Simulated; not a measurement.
## Run report: Si3N2H12ClO, geometry relaxation (part 1 of 2)

Si3N2H12ClO, multiplicity 2, computed with UKS PBE0-D4/def2-SVP.

The input holds or restrains some coordinates. Figures and captions count atoms from 1; the log counts them from 0 in places.

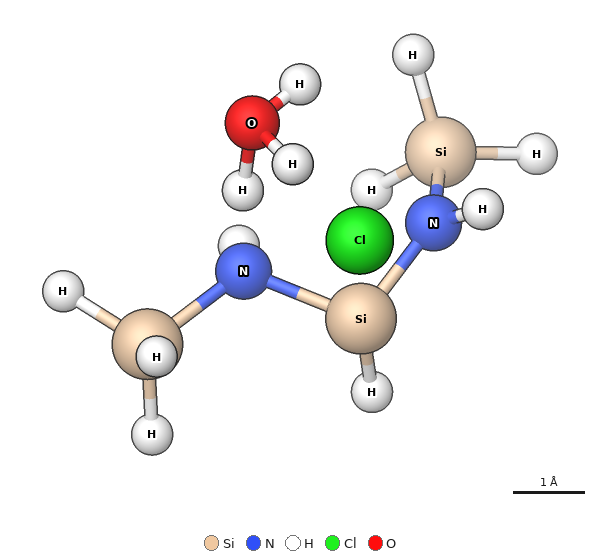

Figure 1. The structure as given in the input (ball-and-stick view, seen at a tilt).

Input file:
```yaml
crystal:
  periodic: [false, false, false]
  atoms:
    - {symbol: Si, position_ang: [-1.073200, 0.325500, 0.873500]}
    - {symbol: N, position_ang: [-0.589700, 0.185600, -0.869000]}
    - {symbol: Si, position_ang: [-1.529300, 1.135400, -2.021000]}
    - {symbol: N, position_ang: [0.175300, -0.582500, 1.678200]}
    - {symbol: Si, position_ang: [0.767300, -2.186600, 1.434400]}
    - {symbol: H, position_ang: [-2.336800, -0.430500, 0.944600]}
    - {symbol: H, position_ang: [1.483400, 1.766100, 0.049200]}
    - {symbol: Cl, position_ang: [0.704400, 2.610000, 1.220000]}
    - {symbol: H, position_ang: [0.699600, 0.586300, -0.863700]}
    - {symbol: O, position_ang: [1.805100, 0.975000, -0.706300]}
    - {symbol: H, position_ang: [-0.499400, -0.789900, -1.135000]}
    - {symbol: H, position_ang: [-0.977600, 0.781700, -3.330600]}
    - {symbol: H, position_ang: [-2.944100, 0.759500, -1.957200]}
    - {symbol: H, position_ang: [-1.310000, 2.514100, -1.625800]}
    - {symbol: H, position_ang: [0.582500, -0.099700, 2.463200]}
    - {symbol: H, position_ang: [0.665500, -2.964600, 2.668100]}
    - {symbol: H, position_ang: [2.169300, -2.115500, 0.984000]}
    - {symbol: H, position_ang: [-0.042700, -2.777100, 0.364800]}
    - {symbol: H, position_ang: [2.250300, 0.307300, -0.171400]}
basis:
  gaussian: {orbitals: def2-SVP}
magnetization: {spin_polarized: true, initial_magnetization: 1}
hamiltonian: {xc: pbe0, dispersion: d4}
relax: {f_tol: 0.04, max_steps: 150, escape_saddle: false, constraints: [{distance: [0, 7]}, {distance: [6, 9]}, {distance: [1, 8]}, {distance: [0, 1]}, {distance: [6, 7]}, {distance: [8, 9]}]}
```

Run on 4 CPU threads, shared host.

Launch command:
```bash
dft run in.yaml --threads 4 --pin off --events-out ev --progress --plain --max-ram 66560MiB --backend cuda --devices 0, --max-vram 37GiB
```

What the program printed:
```
Functional definition: PBE0
  name "PBE0"
  cite "Adamo & Barone, J. Chem. Phys. 110, 6158 (1999) doi:10.1063/1.478522"
  cite "Perdew, Burke & Ernzerhof, Phys. Rev. Lett. 77, 3865 (1996) doi:10.1103/PhysRevLett.77.3865"
  parent pbe
  parameter a = 0.25
  parameter kappa = 0.804
  parameter beta = 0.06672455060314922
  exchange = (1 - a)*pbe_x(kappa = kappa, mu = beta*pi^2/3) + a*exact_x
  correlation = pbe_c(beta = beta)
1809 factors; integrals over basis functions are off by at most 6.1e-4 eV
mean field evaluation 1: about -41334.0083 eV, gradient 5.1e1 eV
mean field evaluation 2: about -41322.5891 eV, gradient 7.1e1 eV
mean field evaluation 4: about -41343.8995 eV, gradient 3.1e0 eV
mean field evaluation 8: about -41343.9636 eV, gradient 2.3e-1 eV
mean field evaluation 16: about -41343.9639 eV, gradient 2.8e-4 eV
mean field -41343.96392260 eV, -1519.3626502104 hartree, gradient 2.1e-5 eV, S^2 0.752236; 0 other end points of the search recorded, 0 dependent functions left out
the calculation of the forces begins
reference -41343.96395862 eV, -1519.3626515341 hartree; 47, 46 occupied and 127, 128 virtual orbitals, 1809 factors
relax step   1: F+E_penalty+E_count = -41344.50627584 eV  Δ(F+E_penalty+E_count) = +0.000e0 eV  max|allowed force component| = 7.167e-1 eV/Å  Δτ_max = 0.0000 Å  (32 SCF iters, accepted)
  distance Si 0 - Cl 7 held at 2.915281 Å   reaction = +5.0632e-1 eV/Å
  distance H 6 - O 9 held at 1.140224 Å   reaction = +4.9977e-1 eV/Å
  distance N 1 - H 8 held at 1.350142 Å   reaction = +3.9458e-1 eV/Å
  distance Si 0 - N 1 held at 1.813739 Å   reaction = -1.5104e-1 eV/Å
  distance H 6 - Cl 7 held at 1.640055 Å   reaction = -1.6679e-1 eV/Å
  distance H 8 - O 9 held at 1.182367 Å   reaction = +6.6933e-1 eV/Å
these checks for a lower state are left out or cut short: starts, cluster_reference, orbital_swaps, neighbouring_geometries, increment
1809 factors; integrals over basis functions are off by at most 6.5e-4 eV
mean field -41344.12382337 eV, -1519.3685264553 hartree, gradient 2.1e-5 eV, S^2 0.752152; 0 other end points of the search recorded, 0 dependent functions left out
[... from here on the field's lines of each further geometry are left out, up to the last ...]
relax step   2: F+E_penalty+E_count = -41344.66227168 eV  Δ(F+E_penalty+E_count) = -1.560e-1 eV  max|allowed force component| = 3.815e-1 eV/Å  Δτ_max = 0.1401 Å  (32 SCF iters, accepted)
relax step   3: F+E_penalty+E_count = -41344.69728142 eV  Δ(F+E_penalty+E_count) = -3.501e-2 eV  max|allowed force component| = 6.029e-1 eV/Å  Δτ_max = 0.1778 Å  (33 SCF iters, accepted)
relax step   4: F+E_penalty+E_count = -41344.72681825 eV  Δ(F+E_penalty+E_count) = -2.954e-2 eV  max|allowed force component| = 3.941e-1 eV/Å  Δτ_max = 0.1446 Å  (33 SCF iters, accepted)
relax step   5: F+E_penalty+E_count = -41344.75539640 eV  Δ(F+E_penalty+E_count) = -2.858e-2 eV  max|allowed force component| = 1.499e-1 eV/Å  Δτ_max = 0.1955 Å  (33 SCF iters, accepted)
relax step   6: F+E_penalty+E_count = -41344.76578074 eV  Δ(F+E_penalty+E_count) = -1.038e-2 eV  max|allowed force component| = 2.325e-1 eV/Å  Δτ_max = 0.1948 Å  (33 SCF iters, accepted)
relax step   7: F+E_penalty+E_count = -41344.77550708 eV  Δ(F+E_penalty+E_count) = -9.726e-3 eV  max|allowed force component| = 2.546e-1 eV/Å  Δτ_max = 0.1286 Å  (32 SCF iters, accepted)
relax step   8: F+E_penalty+E_count = -41344.78336032 eV  Δ(F+E_penalty+E_count) = -7.853e-3 eV  max|allowed force component| = 2.744e-1 eV/Å  Δτ_max = 0.0939 Å  (32 SCF iters, accepted)
relax step   9: F+E_penalty+E_count = -41344.79034318 eV  Δ(F+E_penalty+E_count) = -6.983e-3 eV  max|allowed force component| = 2.946e-1 eV/Å  Δτ_max = 0.1384 Å  (32 SCF iters, accepted)
relax step  10: F+E_penalty+E_count = -41344.79406471 eV  Δ(F+E_penalty+E_count) = -3.722e-3 eV  max|allowed force component| = 2.768e-1 eV/Å  Δτ_max = 0.0719 Å  (33 SCF iters, accepted)
relax step  11: F+E_penalty+E_count = -41344.79660752 eV  Δ(F+E_penalty+E_count) = -2.543e-3 eV  max|allowed force component| = 1.739e-1 eV/Å  Δτ_max = 0.0627 Å  (33 SCF iters, accepted)
the calculation of the forces begins
reference -41344.26954880 eV, -1519.3738817658 hartree; 47, 46 occupied and 127, 128 virtual orbitals, 1809 factors
relax step  12: F+E_penalty+E_count = -41344.79752212 eV  Δ(F+E_penalty+E_count) = -9.146e-4 eV  max|allowed force component| = 3.008e-2 eV/Å  Δτ_max = 0.0512 Å  (33 SCF iters, accepted)
```

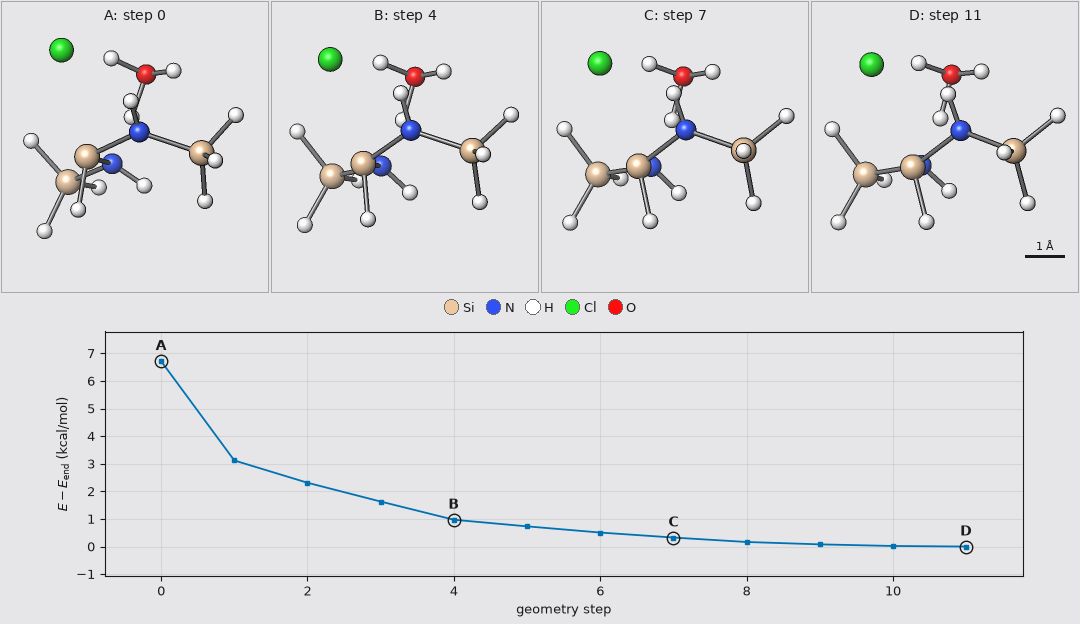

Figure 2. Frames of the restrained relaxation (ball-and-stick view, seen at a tilt) above the curves, on which the letters mark them (the first geometry is step 0 here and step 1 in the log).

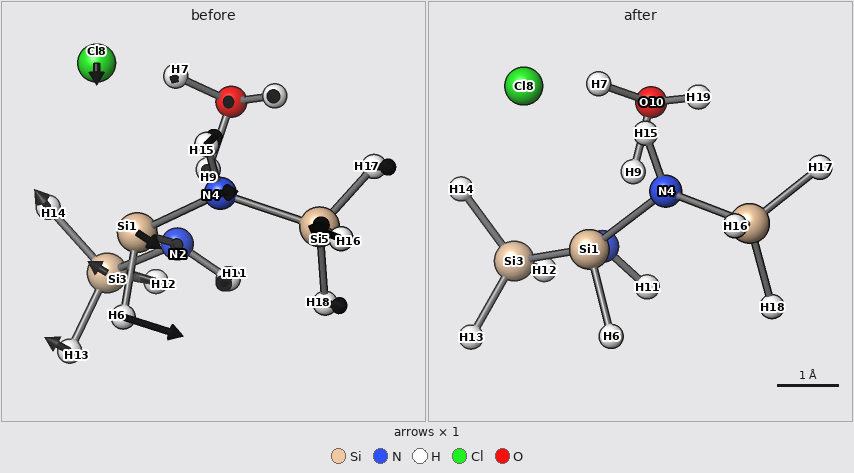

Figure 3. Before (left) and after (right) the restrained relaxation, at one scale (ball-and-stick view, seen at a tilt). The black arrows give the displacements, at true length. After 11 geometry steps the energy has fallen by 6.72 kcal/mol. The largest force component goes from 0.72 to 0.03 eV/Å. The largest move after the best rigid fit is that of H6, 1.08 Å. By element the largest moves are H 1.08 Å, Si 0.53 Å, N 0.40 Å, Cl 0.38 Å, O 0.24 Å. Among the contacts that change: Si1–H6 1.474 → 1.511 Å, N2–Si3 1.764 → 1.799 Å, Si5–H16 1.462 → 1.496 Å, Si3–H14 1.451 → 1.482 Å. Among the angles that change: N2–Si1–N4 102.3° → 108.6°, N4–Si1–H6 109.0° → 105.0°, Si1–N4–H15 113.6° → 110.2°. (Atoms are counted from 1 in the order of the input.)

```
  distance Si 0 - Cl 7 held at 2.915281 Å   reaction = +1.0192e-1 eV/Å
  distance H 6 - O 9 held at 1.140224 Å   reaction = +5.3123e-1 eV/Å
  distance N 1 - H 8 held at 1.350142 Å   reaction = +1.3996e-1 eV/Å
  distance Si 0 - N 1 held at 1.813739 Å   reaction = -6.0492e-1 eV/Å
  distance H 6 - Cl 7 held at 1.640055 Å   reaction = -2.6062e-1 eV/Å
  distance H 8 - O 9 held at 1.182367 Å   reaction = +4.3787e-1 eV/Å
1809 factors; integrals over basis functions are off by at most 6.9e-4 eV
mean field -41344.26951245 eV, -1519.3738804300 hartree, gradient 9.0e-6 eV, S^2 0.751681; 1 other end points of the search recorded, 0 dependent functions left out
the calculation of the forces begins
reference -41344.26954880 eV, -1519.3738817658 hartree; 47, 46 occupied and 127, 128 virtual orbitals, 1809 factors
Total energy: -41344.79755847 eV, -1519.3932857633 hartree
Atom 0 at    -1.003713    -0.105632     0.624255 Å, force    -0.102780    -0.018718     0.598120 eV/Å
Atom 1 at    -0.613262     0.252440    -1.110388 Å, force     0.264763     0.139110    -0.577940 eV/Å
Atom 2 at    -1.585075     1.512680    -1.949707 Å, force    -0.010773     0.017718     0.011988 eV/Å
Atom 3 at     0.429804    -0.718498     1.402249 Å, force     0.006937    -0.022871     0.013238 eV/Å
Atom 4 at     0.773885    -2.339426     1.948437 Å, force     0.010730    -0.011108    -0.030078 eV/Å
Atom 5 at    -1.921995    -1.299297     0.500500 Å, force     0.011567     0.009666    -0.008010 eV/Å
Atom 6 at     1.363223     1.752046    -0.047766 Å, force     0.325658    -0.395620    -0.592234 eV/Å
Atom 7 at     0.432475     2.376346     1.149623 Å, force    -0.194602     0.010379     0.176882 eV/Å
Atom 8 at     0.677439     0.648413    -1.097061 Å, force     0.256620     0.132176     0.064865 eV/Å
Atom 9 at     1.750935     1.104027    -0.902085 Å, force    -0.580001     0.117043     0.338790 eV/Å
Atom 10 at    -0.635600    -0.620374    -1.646977 Å, force     0.000250     0.003365    -0.000236 eV/Å
Atom 11 at    -1.217557     1.442243    -3.393397 Å, force     0.002692    -0.006669     0.001651 eV/Å
Atom 12 at    -3.040286     1.221102    -1.794883 Å, force     0.000151    -0.008928    -0.002170 eV/Å
Atom 13 at    -1.237991     2.824218    -1.353752 Å, force     0.008281     0.001449    -0.004193 eV/Å
Atom 14 at     0.935907     0.042914     1.859802 Å, force     0.002293     0.018824    -0.007194 eV/Å
Atom 15 at     0.413735    -2.585678     3.379273 Å, force    -0.003412    -0.001811     0.003641 eV/Å
Atom 16 at     2.236334    -2.623383     1.795983 Å, force    -0.001076     0.007273     0.014540 eV/Å
Atom 17 at     0.006722    -3.284167     1.083786 Å, force    -0.003950     0.003075     0.003815 eV/Å
Atom 18 at     2.234920     0.400128    -0.447892 Å, force     0.006651     0.005651    -0.005475 eV/Å
Dipole moment:     0.019256    -0.620088    -0.607640 e Å
```

Trajectory as extended XYZ (Å, eV, eV/Å), 12 frames, from step=1 to step=12:
```
19
Properties=species:S:1:pos:R:3:forces:R:3 step=1 energy=-41344.50628
Si   -1.0732    0.3255    0.8735    0.6098   0.4125   0.5590
N    -0.5897    0.1856   -0.8690    0.5176   0.1502   0.1401
Si   -1.5293    1.1354   -2.0210    0.1071  -0.2773  -0.1512
N     0.1753   -0.5825    1.6782   -0.2603  -0.0068  -0.0355
Si    0.7673   -2.1866    1.4344   -0.1865   0.6283   0.0966
H    -2.3368   -0.4305    0.9446   -0.5960  -0.3885  -0.0550
H     1.4834    1.7661    0.0492    0.3197  -0.4896  -0.2996
Cl    0.7044    2.6100    1.2200   -0.2546  -0.0868   0.0294
H     0.6996    0.5863   -0.8637    0.3856   0.0358   0.0757
O     1.8051    0.9750   -0.7063   -0.7169   0.3805   0.0461
H    -0.4994   -0.7899   -1.1350   -0.1270  -0.4181  -0.1540
H    -0.9776    0.7817   -3.3306    0.1028   0.0510  -0.5618
H    -2.9441    0.7595   -1.9572   -0.5304  -0.0659  -0.0003
H    -1.3100    2.5141   -1.6258    0.0426   0.7167   0.0547
H     0.5825   -0.0997    2.4632    0.2488   0.4202   0.2796
H     0.6655   -2.9646    2.6681    0.0706  -0.4926   0.4230
H     2.1693   -2.1155    0.9840    0.5140  -0.2039  -0.1368
H    -0.0427   -2.7771    0.3648   -0.2767  -0.3178  -0.4299
H     2.2503    0.3073   -0.1714    0.0299  -0.0479   0.1200
19
Properties=species:S:1:pos:R:3:forces:R:3 step=2 energy=-41344.66227
Si   -1.0881    0.2785    0.8746    0.0596   0.3187   0.6384
N    -0.6137    0.1815   -0.8733    0.4946  -0.0366  -0.3247
Si   -1.5130    1.1821   -2.0403   -0.1101   0.0159  -0.1640
N     0.1789   -0.5807    1.7104    0.2571   0.1279   0.3815
Si    0.7864   -2.1926    1.5072   -0.0838   0.0750  -0.0335
H    -2.3622   -0.5164    0.9186   -0.0642  -0.1913  -0.0206
H     1.4670    1.7383    0.0756    0.1948  -0.3756  -0.4714
Cl    0.6520    2.5927    1.2139   -0.2067  -0.1310   0.0795
H     0.6824    0.5597   -0.8616    0.3305   0.1562   0.0342
O     1.7780    0.9800   -0.7170   -0.5401   0.1244   0.3346
H    -0.5625   -0.7986   -1.1646   -0.1213  -0.0609  -0.0755
H    -0.9849    0.8819   -3.3963    0.0558  -0.0123  -0.0757
H    -2.9594    0.8438   -1.9965   -0.1201  -0.0214   0.0077
H    -1.2959    2.5922   -1.6627    0.0558   0.1561   0.0528
H     0.6715   -0.0076    2.4065   -0.2068  -0.0349  -0.3506
H     0.7203   -3.0176    2.7409   -0.0107  -0.0920   0.1226
H     2.2091   -2.1930    1.0431    0.1124   0.0202  -0.0137
H    -0.0203   -2.8320    0.4311   -0.1059  -0.0567  -0.0929
H     2.2543    0.3081   -0.2094    0.0092   0.0183  -0.0288
```

The PBE0-D4/def2-SVP run behind this (19 atoms in its input) took 25 s of wall time on one NVIDIA H100 GPU, with 4 threads of AMD EPYC 7R13. The machine and GPU were shared, so the time is rough. The program was a development build.
